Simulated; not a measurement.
# The cluster NiO2− (doublet): inputs that go wrong

3 inputs were typed for the cluster NiO2− (doublet). Each is run as it stands; the log then has to tell whether the result can be used.

Computed with an electronic-structure code, Gaussian basis. Level: the settings change from run to run.

### Step 1. The relaxed structure

The geometry comes from an earlier relaxation with PBE0-D4 in a triple-zeta def2 set; it is a stationary point.

3 atoms, charge -1, spin multiplicity 2.

Atoms are counted from 1 here; the program's logs count them from 0.

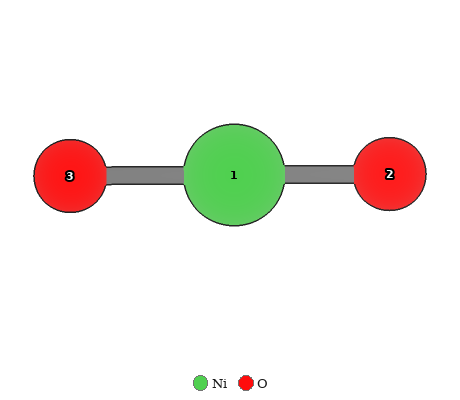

The structure; nickel green, oxygen red; atoms are numbered from 1 in the order of the file.

### Step 2. Attempt 1

Input file in.yaml:

```yaml
crystal:
  periodic: [false, false, false]
  atoms:
    - {symbol: Ni, position_ang: [-0.025826, -0.013927, 0.000420]}
    - {symbol: O, position_ang: [-1.465854, -0.790581, 0.024000]}
    - {symbol: O, position_ang: [1.491681, 0.804508, -0.024411]}
basis:
  gaussian: {orbitals: x2c-TZVPPall, fitting: {mean_field: cc-pVTZ-jkfit}}
total_charge: -2
hamiltonian: {xc: {name: wB97X}}
output: {forces: true}
```

On the command line:

```
$ dft run in.yaml --threads 4 --pin off --events-out ev --progress --plain --max-ram 3916MiB
```

The program printed:

```text
Functional definition: wB97X
  name "wB97X"
  cite "Chai & Head-Gordon, J. Chem. Phys. 128, 084106 (2008) doi:10.1063/1.2834918"
  cite "Becke, J. Chem. Phys. 107, 8554 (1997) doi:10.1063/1.475007"
  parameter omega = 0.3/bohr
  parameter cx = 0.157706
  parameter cx1 = 0.726479
  parameter cx2 = 1.04760
  parameter cx3 = -5.70635
  parameter cx4 = 13.2794
  parameter css1 = -4.33879
  parameter css2 = 18.2308
  parameter css3 = -31.7430
  parameter css4 = 17.2901
  parameter cos1 = 2.37031
  parameter cos2 = -11.3995
  parameter cos3 = 6.58405
  parameter cos4 = -3.78132
  # The coefficients of nought are those of the uniform gas.
  exchange = spin_sum(e_x_unif_sr(omega)*poly(b97_u_x, 1 - cx, cx1, cx2, cx3, cx4)) + cx*exact_x_sr(omega)
      + exact_x_lr(omega)
  correlation = spin_sum(e_c_pw_same_spin*poly(b97_u_same, 1, css1, css2, css3, css4))
      + integral(e_c_pw_opposite_spin*poly(b97_u_opposite, 1, cos1, cos2, cos3, cos4))
Error: <dir> the basis set cc-pVTZ-JKFIT has no functions for Ni
```

Wall time 0.1 s (4 threads of Arm Neoverse V2, shared host).

Diagnosis: The program refused the input. The fitting set named has no entry for an element of this molecule. Cure: leave the fitting key out, or name a set that covers all elements and suits the basis. The input also asks for charge -2 and multiplicity 1, not those of the species named; set them back first.

### Step 3. Attempt 2

Input file in.yaml:

```yaml
crystal:
  periodic: [false, false, false]
  atoms:
    - {symbol: Ni, position_ang: [-0.027117, -0.014624, 0.000441]}
    - {symbol: O, position_ang: [-1.539147, -0.830110, 0.025200]}
    - {symbol: O, position_ang: [1.566265, 0.844734, -0.025631]}
basis:
  gaussian: {orbitals: x2c-TZVPPall}
total_charge: -1
magnetization: {spin_polarized: true, initial_magnetization: 1}
hamiltonian: {xc: {name: CCSD(T)}}
```

Same command.

The program printed:

```text
Error: YAML parse error: error: line 11 column 19: hamiltonian.xc: no functional is named "CCSD(T)"; the names, which are not case-sensitive, are SVWN5, SPW92, PBE, PBE0, PBEsol, revPBE, revPBE0, RPBE, rPW86-PBE, HSE06, wPBEh, LC-wPBE, HISS, HF, BLYP, B3LYP, B3LYP5, BHLYP, CAM-B3LYP, r2SCAN, r2SCANh, r2SCAN0, r2SCAN50, B97, wB97, wB97X, wB97X-V, B97M-V, wB97M-V, B2PLYP, B2GP-PLYP, PBE0-DH, PBE-QIDH
  --> <input>:11:19
   |
 9 | total_charge: -1
10 | magnetization: {spin_polarized: true, initial_magnetization: 1}
11 | hamiltonian: {xc: {name: CCSD(T)}}
   |                   ^ hamiltonian.xc: no functional is named "CCSD(T)"; the names, which are not case-sensitive, are SVWN5, SPW92, PBE, PBE0, PBEsol, revPBE, revPBE0, RPBE, rPW86-PBE, HSE06, wPBEh, LC-wPBE, HISS, HF, BLYP, B3LYP, B3LYP5, BHLYP, CAM-B3LYP, r2SCAN, r2SCANh, r2SCAN0, r2SCAN50, B97, wB97, wB97X, wB97X-V, B97M-V, wB97M-V, B2PLYP, B2GP-PLYP, PBE0-DH, PBE-QIDH
```

Run time: 0.05 s. Hardware: 4 threads of Arm Neoverse V2, shared host.

Diagnosis: The program refused the input. The method's name isn't one that the program takes here. Its coordinates are also moved off the relaxed structure. Cure: set xc to hf, put the coupled-cluster method under correlation, and drop any dispersion key.

### Step 4. Attempt 3

Input file in.yaml:

```yaml
crystal:
  periodic: [false, false, false]
  atoms:
    - {symbol: Ni, position_ang: [-0.025826, -0.013927, 0.000420]}
    - {symbol: O, position_ang: [-1.465854, -0.790581, 0.024000]}
    - {symbol: O, position_ang: [1.491681, 0.804508, -0.024411]}
basis:
  gaussian: {orbitals: "6-31G*"}
total_charge: -1
magnetization: {spin_polarized: true, initial_magnetization: 1}
hamiltonian: {xc: {name: B2PLYP}, dispersion: rvv10}
scf: {lower_state_search: full}
```

Same command.

The program printed:

```text
Error: invalid value for `hamiltonian.dispersion`: this functional's text states its nonlocal part
```

It took 0.05 s on 4 threads of Arm Neoverse V2, shared host.

**Diagnosis.** The program refused the input. The dispersion term doesn't go with the functional. Cure: leave the dispersion key out, or pick one that has parameters for this functional.

### Step 5. How the tries ended

```
attempt                 level    ended                                                               cause    time
      1    wB97X/x2c-TZVPPall  refused  the fitting set named has no entry for an element of this molecule   0.1 s
      2  CCSD(T)/x2c-TZVPPall  refused             the method's name isn't one that the program takes here  0.05 s
      3         B2PLYP/6-31G*  refused                  the dispersion term doesn't go with the functional  0.05 s
```

In words: 3 refused. A refusal costs next to no computing time.
